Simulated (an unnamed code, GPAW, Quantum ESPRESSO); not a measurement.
# Bands by layer and vacuum level of bilayer T-MgBr2, part 5 of 7

How far below the vacuum do the levels of bilayer T-MgBr2 lie, and where along the normal do they sit?

unnamed code, Quantum ESPRESSO 7.5 and GPAW 26.7.0; DFT, PBEsol, plane-wave PAW, default files, scalar-relativistic (the session's first sound run).

So far, gap on the k-mesh (eV): step 3 (relaxation) 4.64; step 4 (bands by layer) 4.64.

### Step 8. Quantum ESPRESSO: bands

Level of this step: DFT, PBEsol, plane waves, ultrasoft GBRV pseudopotentials, scalar-relativistic (Quantum ESPRESSO).

The bands are solved at chosen points on the fixed potential, and their plane-wave coefficients give each state's share by layer.

bands.in reads:

```
&control
  calculation = 'bands'
  prefix = 'pes'
  outdir = './tmp'
  pseudo_dir = './pp'
  verbosity = 'high'
/
&system
  ibrav = 0
  nat = 6
  ntyp = 2
  ecutwfc = 40.0
  ecutrho = 200.0
  occupations = 'smearing'
  nbnd = 34
  smearing = 'fd'
  degauss = 0.00147
/
&electrons
  conv_thr = 6e-09
  mixing_beta = 0.3
  electron_maxstep = 120
  mixing_mode = 'local-TF'
  diago_full_acc = .true.
/
ATOMIC_SPECIES
Br 79.9040 br_pbesol_v1.4.uspp.F.UPF
Mg 24.3050 mg_pbesol_v1.4.uspp.F.UPF
CELL_PARAMETERS angstrom
 3.810000000 0.000000000 0.000000000
 -1.905000000 3.299556788 0.000000000
 0.000000000 0.000000000 24.390000000
ATOMIC_POSITIONS crystal
Br 0.333333333 0.666666667 0.685046659
Mg -0.000000000 -0.000000000 0.623558965
Br 0.666666667 0.333333333 0.562339698
Br 0.333333333 0.666666667 0.437660302
Mg 0.000000000 0.000000000 0.376441035
Br 0.666666667 0.333333333 0.314953341
K_POINTS crystal
48
 0.33333333 0.33333333 0.00000000 1
 0.31666667 0.31666667 0.00000000 1
 0.30000000 0.30000000 0.00000000 1
 0.28333333 0.28333333 0.00000000 1
 0.26666667 0.26666667 0.00000000 1
 0.25000000 0.25000000 0.00000000 1
 ! [... 40 more points ...]
 0.36666667 0.26666667 0.00000000 1
 0.35000000 0.30000000 0.00000000 1
```

Command:

```console
$ OMP_NUM_THREADS=1 mpirun -n 8 pw.x -nk 8 -in bands.in > bands.out
```

Log:

```text
[banner, memory and clock lines left out]
Program PWSCF v.7.5 starts

          URL

     Atomic positions and unit cell read from directory:
     ./tmp/pes.save/

     Message from routine setup:
     using ibrav=0 with symmetry is DISCOURAGED, use correct ibrav instead

     G-vector sticks info

     bravais-lattice index     =            0
     lattice parameter (alat)  =       7.1999  a.u.
     unit-cell volume          =    2069.1358 (a.u.)^3
     number of atoms/cell      =            6
     number of atomic types    =            2
     number of electrons       =        48.00
     number of Kohn-Sham states=           34
     kinetic-energy cutoff     =      40.0000  Ry
     charge density cutoff     =     200.0000  Ry
     Exchange-correlation= SLA  PW   PSX  PSC
                           (   1   4  10   8   0   0   0)

     celldm(1)=   7.199857  celldm(2)=   0.000000  celldm(3)=   0.000000
     celldm(4)=   0.000000  celldm(5)=   0.000000  celldm(6)=   0.000000

     crystal axes: (cart. coord. in units of alat)
               a(1) = (   1.000000   0.000000   0.000000 )
               a(2) = (  -0.500000   0.866025   0.000000 )
               a(3) = (   0.000000   0.000000   6.401575 )

     reciprocal axes: (cart. coord. in units 2 pi/alat)
               b(1) = (  1.000000  0.577350 -0.000000 )
               b(2) = (  0.000000  1.154701  0.000000 )
               b(3) = (  0.000000 -0.000000  0.156212 )

     PseudoPot. # 1 for Br read from file:
     ./pp/br_pbesol_v1.4.uspp.F.UPF
     Pseudo is Ultrasoft + core correction, Zval =  7.0
     Generated by new atomic code, or converted to UPF format
     Using radial grid of  879 points,  6 beta functions with:
                l(1) =   0
                l(2) =   0
                l(3) =   1
                l(4) =   1
                l(5) =   2
                l(6) =   2
     Q(r) pseudized with  8 coefficients,  rinner =    1.200   1.200   1.200
                                                       1.200   1.200

     PseudoPot. # 2 for Mg read from file:
     ./pp/mg_pbesol_v1.4.uspp.F.UPF
     Pseudo is Ultrasoft, Zval = 10.0
     Generated by new atomic code, or converted to UPF format
     Using radial grid of  821 points,  7 beta functions with:
                l(1) =   0
                l(2) =   0
                l(3) =   0
                l(4) =   1
                l(5) =   1
                l(6) =   2
                l(7) =   2
     Q(r) pseudized with  8 coefficients,  rinner =    1.200   1.200   1.200
                                                       1.200   1.200

     atomic species   valence    mass     pseudopotential
     Br                7.00    79.90400     Br( 1.00)
     Mg               10.00    24.30500     Mg( 1.00)

     12 Sym. Ops., with inversion, found

                                    s                        frac. trans.

      isym =  1     identity

 cryst.   s( 1) = (     1          0          0      )
                  (     0          1          0      )
                  (     0          0          1      )

 cart.    s( 1) = (  1.0000000 -0.0000000  0.0000000 )
                  (  0.0000000  1.0000000  0.0000000 )
                  (  0.0000000  0.0000000  1.0000000 )

      isym =  2     180 deg rotation - cart. axis [1,0,0]

 cryst.   s( 2) = (     1          0          0      )
                  (    -1         -1          0      )
                  (     0          0         -1      )

 cart.    s( 2) = (  1.0000000 -0.0000000  0.0000000 )
                  (  0.0000000 -1.0000000  0.0000000 )
                  (  0.0000000  0.0000000 -1.0000000 )

      isym =  3     120 deg rotation - cryst. axis [0,0,1]

 cryst.   s( 3) = (     0          1          0      )
                  (    -1         -1          0      )
                  (     0          0          1      )

 cart.    s( 3) = ( -0.5000000 -0.8660254  0.0000000 )
                  (  0.8660254 -0.5000000  0.0000000 )
                  (  0.0000000  0.0000000  1.0000000 )

      isym =  4     120 deg rotation - cryst. axis [0,0,-1]

 cryst.   s( 4) = (    -1         -1          0      )
                  (     1          0          0      )
                  (     0          0          1      )

 cart.    s( 4) = ( -0.5000000  0.8660254  0.0000000 )
                  ( -0.8660254 -0.5000000  0.0000000 )
                  (  0.0000000  0.0000000  1.0000000 )

      isym =  5     180 deg rotation - cryst. axis [0,1,0]

 cryst.   s( 5) = (    -1         -1          0      )
[...]
cart.    s( 5) = ( -0.5000000 -0.8660254  0.0000000 )
[...]
isym =  6     180 deg rotation - cryst. axis [1,1,0]

 cryst.   s( 6) = (     0          1          0      )
[...]
cart.    s( 6) = ( -0.5000000  0.8660254  0.0000000 )
[...]
isym =  7     inversion

 cryst.   s( 7) = (    -1          0          0      )
[...]
cart.    s( 7) = ( -1.0000000  0.0000000  0.0000000 )
[...]
isym =  8     inv. 180 deg rotation - cart. axis [1,0,0]

 cryst.   s( 8) = (    -1          0          0      )
[...]
cart.    s( 8) = ( -1.0000000  0.0000000  0.0000000 )
[...]
isym =  9     inv. 120 deg rotation - cryst. axis [0,0,1]

 cryst.   s( 9) = (     0         -1          0      )
[...]
cart.    s( 9) = (  0.5000000  0.8660254  0.0000000 )
[...]
isym = 10     inv. 120 deg rotation - cryst. axis [0,0,-1]

 cryst.   s(10) = (     1          1          0      )
[...]
cart.    s(10) = (  0.5000000 -0.8660254  0.0000000 )
[...]
isym = 11     inv. 180 deg rotation - cryst. axis [0,1,0]

 cryst.   s(11) = (     1          1          0      )
                  (     0         -1          0      )
                  (     0          0          1      )

 cart.    s(11) = (  0.5000000  0.8660254  0.0000000 )
                  (  0.8660254 -0.5000000  0.0000000 )
                  (  0.0000000  0.0000000  1.0000000 )

      isym = 12     inv. 180 deg rotation - cryst. axis [1,1,0]

 cryst.   s(12) = (     0         -1          0      )
                  (    -1          0          0      )
                  (     0          0          1      )

 cart.    s(12) = (  0.5000000 -0.8660254  0.0000000 )
                  ( -0.8660254 -0.5000000  0.0000000 )
                  (  0.0000000  0.0000000  1.0000000 )

   Cartesian axes

     site n.     atom                  positions (alat units)
         1        Br     tau(   1) = (  -0.0000000   0.5773503   4.3853774  )
[...]
k(    2) = (   0.3166667   0.5484828   0.0000000), wk =   0.0416667
        k(    3) = (   0.3000000   0.5196152   0.0000000), wk =   0.0416667
        k(    4) = (   0.2833333   0.4907477   0.0000000), wk =   0.0416667
        k(    5) = (   0.2666667   0.4618802   0.0000000), wk =   0.0416667
        k(    6) = (   0.2500000   0.4330127   0.0000000), wk =   0.0416667
        k(    7) = (   0.2333333   0.4041452   0.0000000), wk =   0.0416667
        k(    8) = (   0.2166667   0.3752777   0.0000000), wk =   0.0416667
        k(    9) = (   0.2000000   0.3464102   0.0000000), wk =   0.0416667
        k(   10) = (   0.1833333   0.3175426   0.0000000), wk =   0.0416667
        k(   11) = (   0.1666667   0.2886751   0.0000000), wk =   0.0416667
        k(   12) = (   0.1500000   0.2598076   0.0000000), wk =   0.0416667
        k(   13) = (   0.1333333   0.2309401   0.0000000), wk =   0.0416667
        k(   14) = (   0.1166667   0.2020726   0.0000000), wk =   0.0416667
        k(   15) = (   0.1000000   0.1732051   0.0000000), wk =   0.0416667
        k(   16) = (   0.0833333   0.1443376   0.0000000), wk =   0.0416667
[...]
cryst. coord.
[...]
k(   41) = (   0.4666667   0.0666667   0.0000000), wk =   0.0416667
        k(   42) = (   0.4500000   0.1000000   0.0000000), wk =   0.0416667
        k(   43) = (   0.4333333   0.1333333   0.0000000), wk =   0.0416667
        k(   44) = (   0.4166667   0.1666667   0.0000000), wk =   0.0416667
        k(   45) = (   0.4000000   0.2000000   0.0000000), wk =   0.0416667
        k(   46) = (   0.3833333   0.2333333   0.0000000), wk =   0.0416667
        k(   47) = (   0.3666667   0.2666667   0.0000000), wk =   0.0416667
        k(   48) = (   0.3500000   0.3000000   0.0000000), wk =   0.0416667

     Dense  grid:    98847 G-vectors     FFT dimensions: (  36,  36, 216)

     Smooth grid:    70883 G-vectors     FFT dimensions: (  30,  30, 192)

     The potential is recalculated from file :
     ./tmp/pes.save/charge-density

     negative rho (up, down):  9.820E-05 0.000E+00
     Starting wfcs are   26 randomized atomic wfcs +    8 random wfcs

     Band Structure Calculation
     Davidson diagonalization with overlap

     Computing kpt #:     1  of     6 on this pool
     c_bands:  1 eigenvalues not converged

     Computing kpt #:     2  of     6 on this pool
     c_bands:  2 eigenvalues not converged

     Computing kpt #:     3  of     6 on this pool
     c_bands:  1 eigenvalues not converged

     Computing kpt #:     4  of     6 on this pool
     c_bands:  1 eigenvalues not converged

     Computing kpt #:     5  of     6 on this pool

     Computing kpt #:     6  of     6 on this pool
     c_bands:  2 eigenvalues not converged

     ethr =  1.25E-11,  avg # of iterations =111.7

     End of band structure calculation

          k = 0.3333 0.5774 0.0000 (  8847 PWs)   bands (ev):

   -76.0524 -76.0524 -43.0109 -43.0109 -43.0109 -43.0109 -43.0099 -43.0099
   -15.2513 -15.2513 -15.2021 -15.2021  -5.3581  -5.2039  -4.9079  -4.9079
    -4.6275  -4.6275  -4.2060  -3.9831  -3.1578  -3.1578  -2.7454  -2.7454
     3.8676   4.4180   5.5152   5.5152   6.2168   6.2168   6.8604   7.4591
     7.6716   7.6720

          k = 0.3167 0.5485 0.0000 (  8843 PWs)   bands (ev):

   -76.0524 -76.0524 -43.0111 -43.0111 -43.0107 -43.0107 -43.0099 -43.0099
   -15.2658 -15.2502 -15.1997 -15.1994  -5.3675  -5.2439  -4.9164  -4.8594
    -4.6390  -4.6049  -4.1753  -3.9535  -3.2245  -3.0938  -2.7744  -2.7172
     3.8738   4.3999   5.4750   5.5567   6.1770   6.2272   6.8122   7.4031
     7.5673   7.6421

          k = 0.3000 0.5196 0.0000 (  8861 PWs)   bands (ev):

   -76.0524 -76.0524 -43.0112 -43.0112 -43.0105 -43.0105 -43.0099 -43.0099
   -15.2904 -15.2631 -15.1966 -15.1913  -5.3836  -5.3109  -4.9442  -4.7772
    -4.6404  -4.5418  -4.0967  -3.8762  -3.2952  -3.0350  -2.7998  -2.6900
     3.8956   4.3598   5.4108   5.6149   6.1187   6.2015   6.7265   7.3113
     7.4049   7.5282

          k = 0.2833 0.4907 0.0000 (  8855 PWs)   bands (ev):

   -76.0524 -76.0524 -43.0113 -43.0113 -43.0104 -43.0104 -43.0100 -43.0100
   -15.3230 -15.2860 -15.1959 -15.1827  -5.3916  -5.3646  -4.9737  -4.7595
    -4.5547  -4.4551  -3.9901  -3.7691  -3.3623  -3.0010  -2.8027  -2.6658
     3.9348   4.3153   5.3376   5.6525   6.0686   6.1353   6.6333   7.2138
     7.2629   7.3709

          k = 0.2667 0.4619 0.0000 (  8841 PWs)   bands (ev):

[...]
7.2166   7.2223

          k = 0.2500 0.4330 0.0000 (  8845 PWs)   bands (ev):

[...]
7.0838   7.2241

          k = 0.2333 0.4041 0.0000 (  8845 PWs)   bands (ev):

[...]
6.9572   7.0956

          k = 0.2167 0.3753 0.0000 (  8831 PWs)   bands (ev):

[...]
6.7753   6.8604

          k = 0.2000 0.3464 0.0000 (  8805 PWs)   bands (ev):

[...]
6.5263   6.6651

          k = 0.1833 0.3175 0.0000 (  8811 PWs)   bands (ev):

[...]
6.2674   6.5317

          k = 0.1667 0.2887 0.0000 (  8821 PWs)   bands (ev):

[...]
6.2537   6.5206

          k = 0.1500 0.2598 0.0000 (  8831 PWs)   bands (ev):

[...]
6.2550   6.5034

          k = 0.1333 0.2309 0.0000 (  8823 PWs)   bands (ev):

[...]
6.1916   6.5431

          k = 0.1167 0.2021 0.0000 (  8829 PWs)   bands (ev):

[...]
6.1175   6.6434

          k = 0.1000 0.1732 0.0000 (  8835 PWs)   bands (ev):

[...]
k = 0.0833 0.1443 0.0000 (  8843 PWs)   bands (ev):

[...]
k = 0.4667 0.3464 0.0000 (  8874 PWs)   bands (ev):

[...]
6.9219   7.3276

          k = 0.4500 0.3753 0.0000 (  8856 PWs)   bands (ev):

[...]
6.8893   7.1281

          k = 0.4333 0.4041 0.0000 (  8860 PWs)   bands (ev):

[...]
6.7947   7.0452

          k = 0.4167 0.4330 0.0000 (  8860 PWs)   bands (ev):

[...]
6.8183   7.0891

          k = 0.4000 0.4619 0.0000 (  8856 PWs)   bands (ev):

[...]
7.0195   7.1840

          k = 0.3833 0.4907 0.0000 (  8858 PWs)   bands (ev):

[...]
7.2686   7.3261

          k = 0.3667 0.5196 0.0000 (  8847 PWs)   bands (ev):

   -76.0524 -76.0524 -43.0112 -43.0112 -43.0105 -43.0105 -43.0099 -43.0099
   -15.2825 -15.2579 -15.1984 -15.1950  -5.4114  -5.3404  -4.9648  -4.7177
    -4.6755  -4.5327  -4.0804  -3.8754  -3.2592  -3.0582  -2.7920  -2.7025
     3.8760   4.3150   5.4681   5.5642   6.1225   6.1509   6.5570   7.0845
     7.4948   7.5038

          k = 0.3500 0.5485 0.0000 (  8849 PWs)   bands (ev):

   -76.0524 -76.0524 -43.0111 -43.0111 -43.0107 -43.0107 -43.0099 -43.0099
   -15.2643 -15.2497 -15.2001 -15.2000  -5.3715  -5.2493  -4.9249  -4.8433
    -4.6443  -4.6041  -4.1727  -3.9529  -3.2162  -3.1009  -2.7716  -2.7204
     3.8714   4.3935   5.5161   5.5171   6.1856   6.2151   6.7770   7.3553
     7.6110   7.6487

     XML data file, pseudopotentials, collected wavefunctions

```

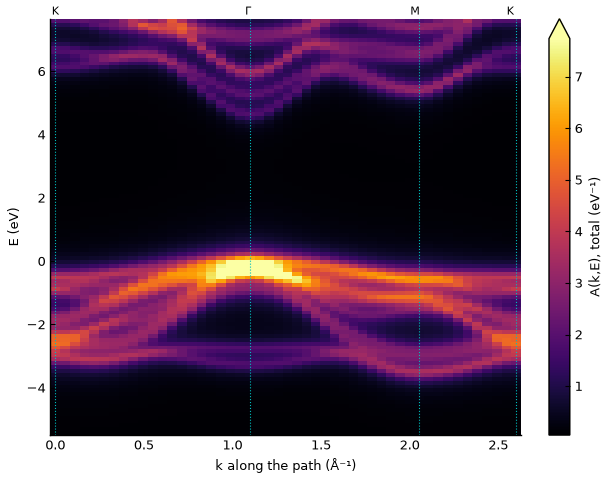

A(k,E), total over k along the path and E. Zero: valence-band maximum.

Peaks of A(k,E) at the labelled points: for each region the eleven nearest the zero at most, each over 6 % of that point's highest, and the highest may be left out; weight and spread sum the levels within three half widths or 0.3 eV, so near peaks share levels. Peaks of the spectral function, the first 40 of 64 rows:

| point | weight on | E (eV) | A (1/eV) | weight near the peak | rms spread of levels (eV) |
| --- | --- | --- | --- | --- | --- |
| K | total | -2.63 | 5.299 | 6 | 0.271 |
| K | total | -2.41 | 5.147 | 6 | 0.311 |
| K | total | -1.93 | 3.412 | 4 | 0.278 |
| K | total | -0.87 | 4.072 | 4 | 0.206 |
| K | total | -0.49 | 3.964 | 4 | 0.206 |
| K | total | 6.15 | 1.836 | 2 | 0.275 |
| K | total | 6.67 | 1.889 | 2 | 0.275 |
| K | top | -2.39 | 1.655 | 1.841 | 0.314 |
| K | top | -1.95 | 1.026 | 1.279 | 0.269 |
| K | top | -0.89 | 1.316 | 1.225 | 0.205 |
| K | top | -0.51 | 1.14 | 1.225 | 0.205 |
| K | top | 6.15 | 0.632 | 0.719 | 0.275 |
| K | top | 6.67 | 0.704 | 0.719 | 0.275 |
| K | middle | -2.63 | 2.346 | 2.426 | 0.259 |
| K | middle | -1.79 | 1.388 | 1.441 | 0.281 |
| K | middle | -0.87 | 1.443 | 1.55 | 0.204 |
| K | middle | -0.49 | 1.687 | 1.55 | 0.204 |
| K | middle | 6.13 | 0.571 | 0.562 | 0.273 |
| K | middle | 6.67 | 0.481 | 0.562 | 0.273 |
| Γ | total | -3.25 | 1.874 | 2 | 0.261 |
| Γ | total | -2.75 | 1.91 | 2 | 0.261 |
| Γ | total | -0.33 | 8.653 | 10 | 0.27 |
| Γ | total | -0.07 | 9.608 | 9 | 0.172 |
| Γ | total | 4.65 | 1.865 | 1 | 0 |
| Γ | total | 5.29 | 2.052 | 1 | 0 |
| Γ | total | 5.97 | 3.469 | 2 | 0.001 |
| Γ | total | 7.07 | 2.519 | 2 | 0.124 |
| Γ | total | 7.17 | 2.518 | 2 | 0.124 |
| Γ | top | -3.25 | 0.574 | 0.682 | 0.258 |
| Γ | top | -2.75 | 0.706 | 0.682 | 0.258 |
| Γ | top | -0.87 | 0.886 | 1.328 | 0.236 |
| Γ | top | -0.07 | 2.826 | 2.498 | 0.165 |
| Γ | top | 4.65 | 0.573 | 0.302 | 0 |
| Γ | top | 5.27 | 0.75 | 0.391 | 0 |
| Γ | top | 5.97 | 0.937 | 0.531 | 0.001 |
| Γ | top | 7.21 | 0.742 | 0.552 | 0.121 |
| Γ | middle | -3.27 | 0.726 | 0.636 | 0.25 |
| Γ | middle | -2.77 | 0.496 | 0.636 | 0.25 |
| Γ | middle | -0.35 | 4.014 | 4.329 | 0.251 |
| Γ | middle | -0.07 | 3.955 | 4.005 | 0.179 |

Levels are drawn here with a half width of 0.2 eV, so heights of A(k,E) don't compare between steps with other widths.

(Part 5 of 7 ends here.)

[Logs are printed without paths, hosts, clocks, repeated set-up lines and the standing remarks that a program may print on its own settings, such as how far it seeks lower states.]

[Hosts, paths, dates, database ids (printed as entryN), source tags and the programs' standing remarks are cut or masked in the printed files.]

[Maps of the electrostatic potential energy from the unnamed code leave out the sawtooth potential of an applied field or a dipole correction, so their vacuum need not be flat; work functions include it.]
